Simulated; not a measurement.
# C4H5F: Born-Oppenheimer dynamics

What does C4H5F do in its first 25 fs at constant energy, with the temperature set to 500 K?

Computed with an electronic-structure code, Gaussian basis. Level: PBE/6-31G* with D3(BJ) with three-body dispersion.

### 1 Structure used throughout

An earlier PBE0-D4 in a triple-zeta def2 set relaxation fixed the geometry.

SMILES `CCC#CF`, 10 atoms, charge 0, spin multiplicity 1.

Atoms are counted from 1 here; the program's logs count them from 0.

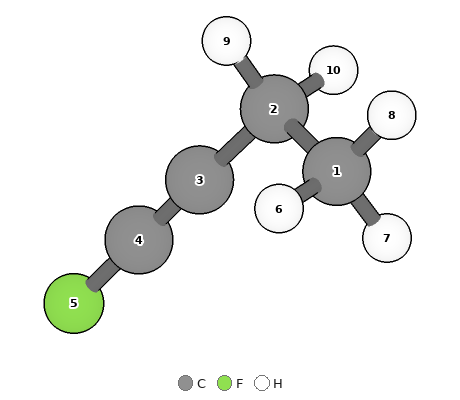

The geometry (carbon grey, fluorine green, hydrogen white); atoms are numbered from 1 in the order of the file.

### 2 The run

Input file in.yaml:

```yaml
crystal:
  periodic: [false, false, false]
  atoms:
    - {symbol: C, position_ang: [-0.578157, -1.004666, 0.672544]}
    - {symbol: C, position_ang: [0.550447, 0.003097, 0.478292]}
    - {symbol: C, position_ang: [0.364691, 0.843436, -0.697691]}
    - {symbol: C, position_ang: [0.187994, 1.518750, -1.667463]}
    - {symbol: F, position_ang: [0.007783, 2.245279, -2.701927]}
    - {symbol: H, position_ang: [-1.536413, -0.496115, 0.791113]}
    - {symbol: H, position_ang: [-0.655556, -1.671258, -0.188041]}
    - {symbol: H, position_ang: [-0.398164, -1.611266, 1.562455]}
    - {symbol: H, position_ang: [0.633445, 0.643566, 1.362261]}
    - {symbol: H, position_ang: [1.507029, -0.522123, 0.391257]}
basis:
  gaussian: {orbitals: "6-31G*"}
hamiltonian: {xc: {name: PBE}, dispersion: d3bjatm}
md: {timestep: 0.5 fs, n_steps: 50, ensemble: nve, temperature: 500, initial_velocities: maxwell_boltzmann, seed: 570}
```

On the command line:

```
$ dft run in.yaml --threads 2 --pin off --events-out ev --progress --plain --max-ram 4352MiB
```

Output:

```text
Functional definition: PBE
  name "PBE"
  cite "Perdew, Burke & Ernzerhof, Phys. Rev. Lett. 77, 3865 (1996) doi:10.1103/PhysRevLett.77.3865"
  parent pbe
  parameter kappa = 0.804
  parameter beta = 0.06672455060314922
  exchange = pbe_x(kappa = kappa, mu = beta*pi^2/3)
  correlation = pbe_c(beta = beta)
1004 factors; their error is unknown
mean field evaluation 1: about -6926.0474 eV, gradient 6.2e1 eV
mean field evaluation 2: about -6906.0368 eV, gradient 1.1e2 eV
mean field evaluation 4: about -6935.2588 eV, gradient 6.0e0 eV
mean field evaluation 8: about -6935.3398 eV, gradient 2.1e-1 eV
mean field evaluation 16: about -6935.2756 eV, gradient 2.8e-4 eV
mean field -6935.27563336 eV, -254.8666786271 hartree, gradient 1.3e-5 eV, S^2 0.000000; 0 other end points of the search recorded, 0 dependent functions left out
the calculation of the forces begins
reference -6935.27565297 eV, -254.8666793479 hartree; 19, 19 occupied and 66, 66 virtual orbitals, 1004 factors
md step     0: t =     0.00 fs  T =   500.0 K  F+E_penalty+E_count = -6935.44342597 eV  E_kin = 0.517040 eV  conserved = -6934.92638597 eV  (28 SCF iters)
these checks for a lower state are left out or cut short: starts, cluster_reference, orbital_swaps, neighbouring_geometries, increment
1004 factors; their error is unknown
mean field -6935.25350687 eV, -254.8658654938 hartree, gradient 9.9e-6 eV, S^2 0.000000; 0 other end points of the search recorded, 0 dependent functions left out
the calculation of the forces begins
reference -6935.25352646 eV, -254.8658662137 hartree; 19, 19 occupied and 66, 66 virtual orbitals, 1004 factors
md step     1: t =     0.50 fs  T =   478.9 K  F+E_penalty+E_count = -6935.42141325 eV  E_kin = 0.495268 eV  conserved = -6934.92614520 eV  (31 SCF iters)
these checks for a lower state are left out or cut short: starts, cluster_reference, orbital_swaps, neighbouring_geometries, increment
1004 factors; their error is unknown
mean field evaluation 32: about -6935.2152 eV, gradient 9.7e-6 eV
mean field -6935.21515599 eV, -254.8644561250 hartree, gradient 9.8e-6 eV, S^2 0.000000; 0 other end points of the search recorded, 0 dependent functions left out
the calculation of the forces begins
reference -6935.21517557 eV, -254.8644568445 hartree; 19, 19 occupied and 66, 66 virtual orbitals, 1004 factors
md step     2: t =     1.00 fs  T =   442.5 K  F+E_penalty+E_count = -6935.38314811 eV  E_kin = 0.457552 eV  conserved = -6934.92559569 eV  (31 SCF iters)
[... from here on, the SCF cycles and remarks between the steps are left out ...]
md step     3: t =     1.50 fs  T =   398.8 K  F+E_penalty+E_count = -6935.33730391 eV  E_kin = 0.412373 eV  conserved = -6934.92493059 eV  (32 SCF iters)
md step     4: t =     2.00 fs  T =   357.6 K  F+E_penalty+E_count = -6935.29419450 eV  E_kin = 0.369765 eV  conserved = -6934.92442982 eV  (32 SCF iters)
md step     5: t =     2.50 fs  T =   326.2 K  F+E_penalty+E_count = -6935.26158082 eV  E_kin = 0.337288 eV  conserved = -6934.92429252 eV  (32 SCF iters)
md step     6: t =     3.00 fs  T =   306.7 K  F+E_penalty+E_count = -6935.24169620 eV  E_kin = 0.317185 eV  conserved = -6934.92451110 eV  (31 SCF iters)
md step     7: t =     3.50 fs  T =   296.3 K  F+E_penalty+E_count = -6935.23129206 eV  E_kin = 0.306389 eV  conserved = -6934.92490316 eV  (32 SCF iters)
md step     8: t =     4.00 fs  T =   289.2 K  F+E_penalty+E_count = -6935.22429038 eV  E_kin = 0.299035 eV  conserved = -6934.92525570 eV  (32 SCF iters)
md step     9: t =     4.50 fs  T =   280.0 K  F+E_penalty+E_count = -6935.21499704 eV  E_kin = 0.289553 eV  conserved = -6934.92544387 eV  (32 SCF iters)
md step    10: t =     5.00 fs  T =   265.6 K  F+E_penalty+E_count = -6935.20011544 eV  E_kin = 0.274665 eV  conserved = -6934.92545029 eV  (32 SCF iters)
md step    11: t =     5.50 fs  T =   245.5 K  F+E_penalty+E_count = -6935.17916842 eV  E_kin = 0.253849 eV  conserved = -6934.92531946 eV  (32 SCF iters)
md step    12: t =     6.00 fs  T =   221.3 K  F+E_penalty+E_count = -6935.15391921 eV  E_kin = 0.228810 eV  conserved = -6934.92510910 eV  (32 SCF iters)
md step    13: t =     6.50 fs  T =   196.0 K  F+E_penalty+E_count = -6935.12751069 eV  E_kin = 0.202645 eV  conserved = -6934.92486593 eV  (32 SCF iters)
md step    14: t =     7.00 fs  T =   173.2 K  F+E_penalty+E_count = -6935.10371452 eV  E_kin = 0.179090 eV  conserved = -6934.92462421 eV  (34 SCF iters)
md step    15: t =     7.50 fs  T =   156.6 K  F+E_penalty+E_count = -6935.08634068 eV  E_kin = 0.161925 eV  conserved = -6934.92441568 eV  (34 SCF iters)
md step    16: t =     8.00 fs  T =   149.3 K  F+E_penalty+E_count = -6935.07868622 eV  E_kin = 0.154408 eV  conserved = -6934.92427816 eV  (34 SCF iters)
md step    17: t =     8.50 fs  T =   153.4 K  F+E_penalty+E_count = -6935.08290985 eV  E_kin = 0.158655 eV  conserved = -6934.92425525 eV  (29 SCF iters)
md step    18: t =     9.00 fs  T =   169.2 K  F+E_penalty+E_count = -6935.09935163 eV  E_kin = 0.174969 eV  conserved = -6934.92438275 eV  (32 SCF iters)
md step    19: t =     9.50 fs  T =   194.7 K  F+E_penalty+E_count = -6935.12601191 eV  E_kin = 0.201348 eV  conserved = -6934.92466432 eV  (33 SCF iters)
md step    20: t =    10.00 fs  T =   225.8 K  F+E_penalty+E_count = -6935.15855470 eV  E_kin = 0.233508 eV  conserved = -6934.92504712 eV  (32 SCF iters)
md step    21: t =    10.50 fs  T =   257.0 K  F+E_penalty+E_count = -6935.19117527 eV  E_kin = 0.265757 eV  conserved = -6934.92541813 eV  (32 SCF iters)
md step    22: t =    11.00 fs  T =   283.1 K  F+E_penalty+E_count = -6935.21835161 eV  E_kin = 0.292714 eV  conserved = -6934.92563772 eV  (32 SCF iters)
md step    23: t =    11.50 fs  T =   301.0 K  F+E_penalty+E_count = -6935.23692302 eV  E_kin = 0.311307 eV  conserved = -6934.92561557 eV  (33 SCF iters)
md step    24: t =    12.00 fs  T =   311.4 K  F+E_penalty+E_count = -6935.24737329 eV  E_kin = 0.321987 eV  conserved = -6934.92538605 eV  (32 SCF iters)
md step    25: t =    12.50 fs  T =   317.3 K  F+E_penalty+E_count = -6935.25324726 eV  E_kin = 0.328134 eV  conserved = -6934.92511351 eV  (32 SCF iters)
md step    26: t =    13.00 fs  T =   322.7 K  F+E_penalty+E_count = -6935.25869769 eV  E_kin = 0.333712 eV  conserved = -6934.92498608 eV  (32 SCF iters)
md step    27: t =    13.50 fs  T =   329.4 K  F+E_penalty+E_count = -6935.26572586 eV  E_kin = 0.340655 eV  conserved = -6934.92507104 eV  (32 SCF iters)
md step    28: t =    14.00 fs  T =   336.4 K  F+E_penalty+E_count = -6935.27317921 eV  E_kin = 0.347911 eV  conserved = -6934.92526820 eV  (33 SCF iters)
md step    29: t =    14.50 fs  T =   341.1 K  F+E_penalty+E_count = -6935.27815816 eV  E_kin = 0.352749 eV  conserved = -6934.92540934 eV  (32 SCF iters)
md step    30: t =    15.00 fs  T =   341.4 K  F+E_penalty+E_count = -6935.27846253 eV  E_kin = 0.353071 eV  conserved = -6934.92539179 eV  (32 SCF iters)
md step    31: t =    15.50 fs  T =   337.4 K  F+E_penalty+E_count = -6935.27415954 eV  E_kin = 0.348930 eV  conserved = -6934.92522980 eV  (32 SCF iters)
md step    32: t =    16.00 fs  T =   331.2 K  F+E_penalty+E_count = -6935.26746681 eV  E_kin = 0.342454 eV  conserved = -6934.92501284 eV  (32 SCF iters)
md step    33: t =    16.50 fs  T =   325.6 K  F+E_penalty+E_count = -6935.26148384 eV  E_kin = 0.336649 eV  conserved = -6934.92483512 eV  (32 SCF iters)
md step    34: t =    17.00 fs  T =   323.0 K  F+E_penalty+E_count = -6935.25878448 eV  E_kin = 0.334034 eV  conserved = -6934.92475082 eV  (31 SCF iters)
md step    35: t =    17.50 fs  T =   324.7 K  F+E_penalty+E_count = -6935.26056892 eV  E_kin = 0.335804 eV  conserved = -6934.92476457 eV  (33 SCF iters)
md step    36: t =    18.00 fs  T =   330.4 K  F+E_penalty+E_count = -6935.26654462 eV  E_kin = 0.341697 eV  conserved = -6934.92484800 eV  (29 SCF iters)
md step    37: t =    18.50 fs  T =   338.8 K  F+E_penalty+E_count = -6935.27531813 eV  E_kin = 0.350354 eV  conserved = -6934.92496440 eV  (33 SCF iters)
md step    38: t =    19.00 fs  T =   348.0 K  F+E_penalty+E_count = -6935.28494044 eV  E_kin = 0.359852 eV  conserved = -6934.92508825 eV  (33 SCF iters)
md step    39: t =    19.50 fs  T =   356.0 K  F+E_penalty+E_count = -6935.29330770 eV  E_kin = 0.368094 eV  conserved = -6934.92521360 eV  (32 SCF iters)
md step    40: t =    20.00 fs  T =   360.7 K  F+E_penalty+E_count = -6935.29829368 eV  E_kin = 0.372947 eV  conserved = -6934.92534711 eV  (33 SCF iters)
md step    41: t =    20.50 fs  T =   360.0 K  F+E_penalty+E_count = -6935.29771278 eV  E_kin = 0.372224 eV  conserved = -6934.92548915 eV  (33 SCF iters)
md step    42: t =    21.00 fs  T =   351.8 K  F+E_penalty+E_count = -6935.28938853 eV  E_kin = 0.363777 eV  conserved = -6934.92561161 eV  (32 SCF iters)
md step    43: t =    21.50 fs  T =   334.6 K  F+E_penalty+E_count = -6935.27163801 eV  E_kin = 0.345989 eV  conserved = -6934.92564924 eV  (32 SCF iters)
md step    44: t =    22.00 fs  T =   308.2 K  F+E_penalty+E_count = -6935.24427382 eV  E_kin = 0.318754 eV  conserved = -6934.92552030 eV  (32 SCF iters)
md step    45: t =    22.50 fs  T =   275.2 K  F+E_penalty+E_count = -6935.20976123 eV  E_kin = 0.284574 eV  conserved = -6934.92518771 eV  (32 SCF iters)
md step    46: t =    23.00 fs  T =   240.7 K  F+E_penalty+E_count = -6935.17362766 eV  E_kin = 0.248900 eV  conserved = -6934.92472760 eV  (32 SCF iters)
md step    47: t =    23.50 fs  T =   211.6 K  F+E_penalty+E_count = -6935.14316874 eV  E_kin = 0.218832 eV  conserved = -6934.92433670 eV  (32 SCF iters)
md step    48: t =    24.00 fs  T =   193.6 K  F+E_penalty+E_count = -6935.12444191 eV  E_kin = 0.200215 eV  conserved = -6934.92422679 eV  (32 SCF iters)
md step    49: t =    24.50 fs  T =   188.2 K  F+E_penalty+E_count = -6935.11913228 eV  E_kin = 0.194664 eV  conserved = -6934.92446796 eV  (32 SCF iters)
these checks for a lower state are left out or cut short: starts, cluster_reference, orbital_swaps, neighbouring_geometries, increment
1004 factors; their error is unknown
mean field -6934.95857803 eV, -254.8550270589 hartree, gradient 1.2e-5 eV, S^2 0.000000; 0 other end points of the search recorded, 0 dependent functions left out
the calculation of the forces begins
reference -6934.95859789 eV, -254.8550277887 hartree; 19, 19 occupied and 66, 66 virtual orbitals, 1004 factors
1004 factors; their error is unknown
mean field evaluation 416: about -6930.3919 eV, gradient 4.3e1 eV
mean field -6934.95857803 eV, -254.8550270589 hartree, gradient 2.8e-5 eV, S^2 0.000000; 1 other end points of the search recorded, 0 dependent functions left out
the calculation of the forces begins
reference -6934.95859789 eV, -254.8550277887 hartree; 19, 19 occupied and 66, 66 virtual orbitals, 1004 factors
md step    50: t =    25.00 fs  T =   192.1 K  F+E_penalty+E_count = -6935.12353604 eV  E_kin = 0.198608 eV  conserved = -6934.92492770 eV  (29 SCF iters)
Total energy: -6935.12355590 eV, -254.8610898837 hartree
Atom 0 at    -0.557817    -1.083121     0.741858 Å, force     1.165644     0.002282    -0.544864 eV/Å
Atom 1 at     0.581870    -0.018732     0.478695 Å, force     0.376810    -0.504959    -0.284064 eV/Å
Atom 2 at     0.286703     0.884743    -0.667286 Å, force    -0.511455     0.860400    -0.979838 eV/Å
Atom 3 at     0.057180     1.587137    -1.662953 Å, force     0.754058    -1.674196     2.207208 eV/Å
Atom 4 at     0.094771     2.251945    -2.763318 Å, force    -0.278852     0.450914    -0.519652 eV/Å
Atom 5 at    -1.425696    -0.486413     0.839501 Å, force    -1.672326     0.623888    -0.110799 eV/Å
Atom 6 at    -0.617909    -1.701219    -0.182196 Å, force    -0.252869     0.067085     0.466834 eV/Å
Atom 7 at    -0.571201    -1.732738     1.654102 Å, force     0.865130     0.387581    -0.442943 eV/Å
Atom 8 at     0.884727     0.549111     1.387001 Å, force    -0.340425    -0.056662    -0.188480 eV/Å
Atom 9 at     1.512126    -0.523701     0.130945 Å, force    -0.105714    -0.156333     0.396599 eV/Å
Dipole moment:     0.033821    -0.146394     0.156288 e Å
```

It took 66 s on 2 threads of Arm Neoverse V1, shared host.

### 3 Frames and traces

One row in 4; energies are counted from the first frame:

```
time (fs)  T (K)  potential (meV)  conserved (meV)  C1–H6 (Å)
      0.0    500              0.0             0.00      1.091
      2.0    358            149.2             1.96      1.047
      4.0    289            219.1             1.13      1.082
      6.0    221            289.5             1.28      1.145
      8.0    149            364.7             2.11      1.162
     10.0    226            284.9             1.34      1.115
     12.0    311            196.1             1.00      1.055
     14.0    336            170.2             1.12      1.061
     16.0    331            176.0             1.37      1.127
     18.0    330            176.9             1.54      1.171
     20.0    361            145.1             1.04      1.150
     22.0    308            199.2             0.87      1.083
     24.0    194            319.0             2.16      1.045
```

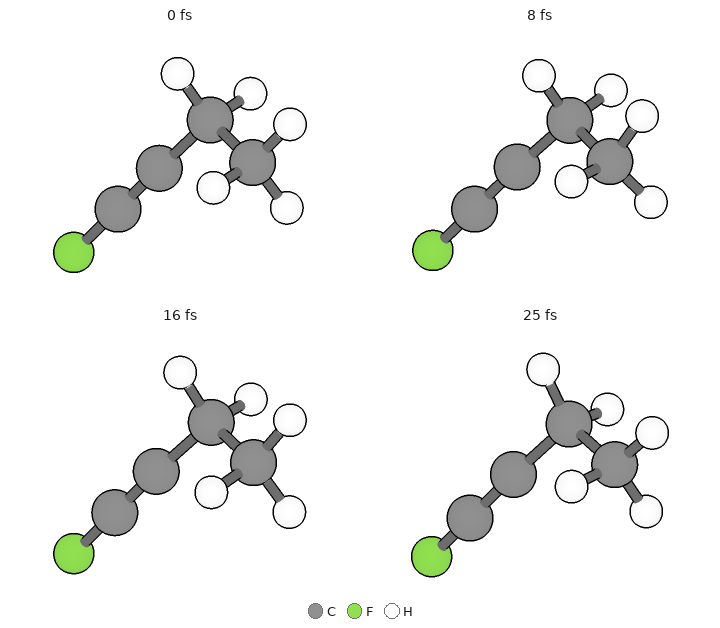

Four frames; sticks are those of the first frame.

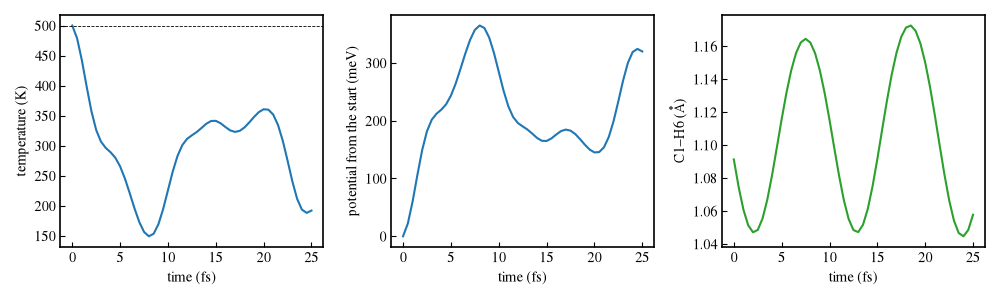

Temperature (the set value dashed), potential energy and the bond that swings most.

Positions (Å) and forces (eV/Å) at 25.0 fs:

```xyz
10

C    -0.558   -1.083    0.742    1.166    0.002   -0.545
C     0.582   -0.019    0.479    0.377   -0.505   -0.284
C     0.287    0.885   -0.667   -0.511    0.860   -0.980
C     0.057    1.587   -1.663    0.754   -1.674    2.207
F     0.095    2.252   -2.763   -0.279    0.451   -0.520
H    -1.426   -0.486    0.840   -1.672    0.624   -0.111
H    -0.618   -1.701   -0.182   -0.253    0.067    0.467
H    -0.571   -1.733    1.654    0.865    0.388   -0.443
H     0.885    0.549    1.387   -0.340   -0.057   -0.188
H     1.512   -0.524    0.131   -0.106   -0.156    0.397
```

### 4 Results

| quantity | value |
| --- | --- |
| length | 50 steps of 0.5 fs |
| temperature, first and last frame | 500, 192 K |
| temperature, second half | mean 308 K, from 188 to 361 K |
| swing of the potential | 365 meV |
| largest change of the conserved energy | 2.16 meV |
| range of C1–H6 | 1.045 to 1.173 Å |

**Reading.** From 500 K at the start the temperature swings between 149 and 500 K: with 10 atoms it has no steady value yet; starting near a minimum, about half of the kinetic energy flows into the potential. The conserved energy moves by 2.16 meV, 0.6 % of the potential's swing, so the step is short enough for this stretch. C1–H6 swings most, by 0.13 Å; no bond breaks. A run of 25 fs gives no averages.
